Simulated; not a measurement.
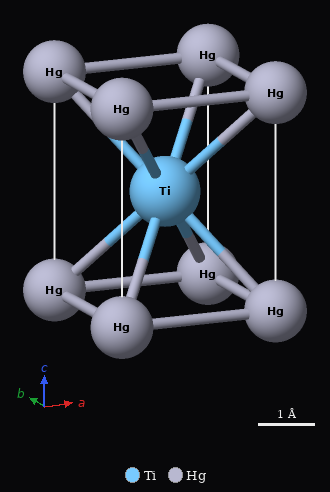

Figure 1. The structure (ball-and-stick view of the cell of the calculation, seen slightly off an axis). An atom can appear more than once, as a periodic image.

## Single-point calculation of TiHg

System: TiHg (2 atoms in the cell).
Method: DFT, r2SCAN, dispersion d3bjatm, plane waves, PAW, Ueff = 5 eV on Ti d, no spin polarisation.

The structure derives from an entry of the Crystallography Open Database.

The input
```yaml
crystal:
  lattice:
    - [3.0089988672, 0.0, 0.0]
    - [0.0, 3.0089988672, 0.0]
    - [0.0, 0.0, 4.0409984787]
  atoms:
    - { symbol: Ti, position: [0.5, 0.5, 0.5] }
    - { symbol: Hg, position: [0.0, 0.0, 0.0] }
basis:
  ecutwfc: 500
  ecutrho_ratio: 4
kpoints:
  mp_grid: { grid: [12, 12, 8] }
hamiltonian:
  xc: r2scan
  dispersion: d3bjatm
  hubbard: { sites: [{ species: Ti, l: d, u_eff: 5.0 }], double_counting: amf }
scf:
  occupations: { method: gaussian, width: 0.05 }
output:
  forces: true
  stress: true
```

Machine: 4 threads of Intel Xeon (Granite Rapids), 32 GiB of memory available, shared host.

Command:
```bash
dft run input.yaml --threads 4 --pin off --max-ram 9216MiB --backend cpu --events-out ev --progress --plain --runs-dir out
```

Log
```
Ti: projections on atomic orbitals take those of the free atom [Ne] 3s2 3p6 3d2 4s2, of charge +0.00 (hamiltonian.pseudopotentials.projection_atoms); the dataset's partial waves leave at most 4.1e-7 of an orbital's norm unspanned inside its sphere
Hg: projections on atomic orbitals take those of the free atom [Kr 4d10 4f14] 5s2 5p6 5d10 6s2, of charge +0.00 (hamiltonian.pseudopotentials.projection_atoms); the dataset's partial waves leave at most 1.0e-4 of an orbital's norm unspanned inside its sphere
Engine: dft, x86_64-unknown-linux-gnu
Pseudopotentials: kind: paw
Pseudopotential: Ti, paw, valence charge 12, recommended cutoff 500 eV (meta_gga), Ti.paw
Pseudopotential: Hg, paw, valence charge 20, recommended cutoff 500 eV (meta_gga), Hg.paw
Functional definition: r2SCAN
  parameter k0 = 0.174
  parameter k1 = 0.065
  parameter a1 = 4.9479
  exchange = r2scan_x(k0 = k0, k1 = k1, a1 = a1)
  correlation = r2scan_c
Crystal: 2 atoms, lattice volume = 36.587 Å³
Basis set: ecut = 500 eV, 959 PW (Γ), exchange–correlation on 96×96×120 points (64 copies of the dense FFT grid, shifted against one another)
Bands: 20, of which v1, the nominal top of the filled ones, is band 16 counted from 1 (15 counted from 0)
Symmetry: 16 space group operations
Space group: P4/mmm (ITA 123), of the structure as read, at distance tolerance 3.3e-5 Å
k-points: 140 of 1152
Non-local potential: Ti, projectors of the file, l = 0: 3, l = 1: 2, l = 2: 3, l = 3: 1
Non-local potential: Hg, projectors of the file, l = 0: 3, l = 1: 2, l = 2: 2, l = 3: 1
PAW form: soft (Blöchl's): semilocal exchange-correlation on the pseudo side does not see the compensation charge
PAW frozen core: Ti, regenerated for the run's functional (the file was generated under x = pbe(κ = 0.804, μ = 0.2195149727645171), c = pbe(β = 0.06672455060314922))
PAW frozen core: Hg, regenerated for the run's functional (the file was generated under x = pbe(κ = 0.804, μ = 0.2195149727645171), c = pbe(β = 0.06672455060314922))
PAW one-centre angular grid: Ti, 590 points (default); XC on 160 Gauss nodes
PAW one-centre angular grid: Hg, 590 points (default); XC on 160 Gauss nodes
Initial density: superposition of atomic densities (chi_scale 0.1, normalization cell, long waves kept (reshape's long-wave potential 0.00 eV rms))
Initial wavefunctions: pseudopotential atomic-orbital guess
Functional: x = r2scan, c = r2scan; τ floored in thin density (d = 2e-4 eV/Å³)
SCF iter   1: F=—  HF=-16334.773670 eV  |F-HF|=—  |Δ(HF+E_count)|=         —  Δρ=1.20e-1  dr2=1.06e1  dr2_τ=3.85e-1  ethr=3.10e-3  ⟨swp⟩=3.9  Hψ=10603  notcnv=0
preconditioner: auto → Kerker (q_TF=auto, 2.668 Å⁻¹)  [metal: Δε(μ)=0.003 eV  Ē_g=5.695 eV  σ=0.050 eV  W_gap=0.04  n_scr=14 (ndim 8)  ℏωp=24.6 eV  f_vac=0.000  D(μ)=2.85/eV (n_scr^D=36)]
SCF iter   2: F=—  HF=-16333.106237 eV  |F-HF|=—  |Δ(HF+E_count)|=    1.67e0  Δρ=4.53e-2  dr2=1.30e0  dr2_τ=1.36e-1  ethr=3.10e-3  ⟨swp⟩=3.1  Hψ=6584  notcnv=0  defer=9
SCF iter   3: F=—  HF=-16333.238045 eV  |F-HF|=—  |Δ(HF+E_count)|=   1.32e-1  Δρ=2.72e-2  dr2=4.82e-1  dr2_τ=9.00e-3  ethr=3.10e-3  ⟨swp⟩=2.1  Hψ=4652  notcnv=0  defer=11
SCF iter   4: F=—  HF=-16333.328163 eV  |F-HF|=—  |Δ(HF+E_count)|=   9.01e-2  Δρ=8.81e-3  dr2=5.02e-2  dr2_τ=2.84e-3  ethr=1.50e-3  ⟨swp⟩=2.3  Hψ=4438  notcnv=0  defer=13
SCF iter   5: F=—  HF=-16333.327932 eV  |F-HF|=—  |Δ(HF+E_count)|=   2.31e-4  Δρ=3.39e-3  dr2=7.63e-3  dr2_τ=1.52e-4  ethr=1.57e-4  ⟨swp⟩=2.5  Hψ=5215  notcnv=0  defer=19
SCF iter   6: F=—  HF=-16333.329878 eV  |F-HF|=—  |Δ(HF+E_count)|=   1.95e-3  Δρ=1.31e-3  dr2=7.12e-4  dr2_τ=3.26e-5  ethr=2.38e-5  ⟨swp⟩=2.0  Hψ=4387  notcnv=0  defer=19
SCF iter   7: F=—  HF=-16333.330034 eV  |F-HF|=—  |Δ(HF+E_count)|=   1.56e-4  Δρ=3.27e-4  dr2=3.62e-5  dr2_τ=4.17e-6  ethr=2.23e-6  ⟨swp⟩=2.0  Hψ=3913  notcnv=0  defer=19
SCF iter   8: F=—  HF=-16333.330075 eV  |F-HF|=—  |Δ(HF+E_count)|=   4.07e-5  Δρ=1.07e-4  dr2=3.61e-6  dr2_τ=1.12e-7  ethr=1.13e-7  ⟨swp⟩=2.0  Hψ=4270  notcnv=0  defer=19
SCF iter   9: F=—  HF=-16333.330078 eV  |F-HF|=—  |Δ(HF+E_count)|=   3.30e-6  Δρ=3.80e-5  dr2=5.47e-7  dr2_τ=2.42e-8  ethr=1.13e-8  ⟨swp⟩=2.0  Hψ=3895  notcnv=0  defer=19
SCF iter  10: F=-16333.330078 eV  HF=-16333.330078 eV  |F-HF|=5.73e-8  |Δ(HF+E_count)|=   2.87e-7  Δρ=1.49e-5  dr2=4.78e-8  dr2_τ=5.78e-9  ethr=3.13e-10  ⟨swp⟩=4.7  Hψ=9366  notcnv=0
SCF 1 converged in 10 iterations: F = -16333.330078 eV  dr2 = 4.78e-8
  greatest PAW one-centre occupation: 1.002 electrons in one spin orbital (limit 2), on the Ti atom at site 0 (counted from 0), in its partial waves of l = 1
```

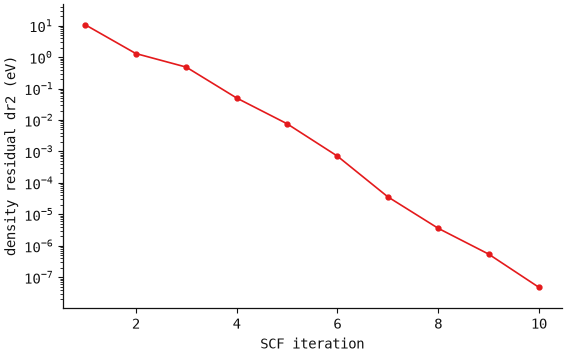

Figure 2. Convergence of the self-consistent field: density residual dr2 against the SCF iteration. The residual falls at every step.

```
SCF converged after 10 iterations
Free energy (F): -16333.330078 eV
Harris-Foulkes:  -16333.330078 eV  (|F-HF|=5.73e-8)
Internal energy: -16333.328383 eV  (E = F + TS)
E sigma→0 (E₀):  -16333.329230 eV
Entropy (-TS):   -0.001696 eV (-0.848 meV/atom)
Fermi energy:    16.514444 eV
--- Per-component energies (eV) ---
  E_band       = -521.861716
  E_kinetic    = 877.923597
  E_local      = -3135.931618  (includes V_loc(G=0)·N_el)
  E_nonlocal   = 79.709838
  E_hartree    = 1346.591331
  E_xc         = -303.189392
  E_vxc        = -425.940800  (∫ρ·V_xc dr)
  E_hubbard    = -1.301266  (on-site DFT+U / exact-exchange correction)
  E_vhub       = -2.602731  (the Hubbard potential's part of the band-sum identity)
  E_paw        = -11026.550970  (= ΣΔE_a)
  E_vpaw       = -637.784713  (= ΣTr[D̂ρ^β])
  E_aug_tail   = 0.000440  (compensation charges beyond the density's cutoff)
  E_vtau       = 29.573596  (kinetic-family band-sum trace: ∫τ·v_τ [+ j·A + Jᵃ·Aᵃ] dr)
  E_ewald      = -4169.747023
  E_disp       = -0.430936  (pairwise vdW)
  E_core_change = -0.402385  (= ΣΔE_core)
  E_smearing   = -0.001696  (= −TS)
  E_closure    = -0.000000  (closes the sum)
  Σ components = -16333.330078   (vs F -16333.330078, Δ=0.00e0)
DFT+U double counting: amf (around mean field; hamiltonian.hubbard.double_counting)
--- Forces (eV/Å), atoms counted from 1 ---
  atom   1  Ti     0.00000000    -0.00000000     0.00000000
  atom   2  Hg    -0.00000000     0.00000000     0.00000000
  max |Σ_I F_I| component: 6.31e-30 eV/Å
--- Stress (GPa, compression-positive) ---
        1.899877       0.000000       0.000000
        0.000000       1.899877       0.000000
        0.000000       0.000000       8.714618
  P = ⅓ Tr σ = 4.1715 GPa (41.715 kbar)
Occupation matrices written to [file]
```

Summary

```tsv
quantity	value
outcome	converged
space group (tolerance 0.01 Å)	P4/mmm (123)
electrons treated	32
free energy	−16333.3301 eV
Fermi energy	16.514 eV
pressure	4.17 GPa
largest force (length of the vector)	under 0.001 eV/Å
wall time	2.4 s (CPU time 8.7 s)
peak memory	0.62 GiB
```

Notes

Settings chosen away from the usual ones: hamiltonian.dispersion = "d3bjatm", hamiltonian.hubbard = {"sites": [{"species": "Ti", "l": "d", "u_eff": 5.0}], "double_counting": "amf"}. Spin–orbit coupling is left out, which matters for Hg.
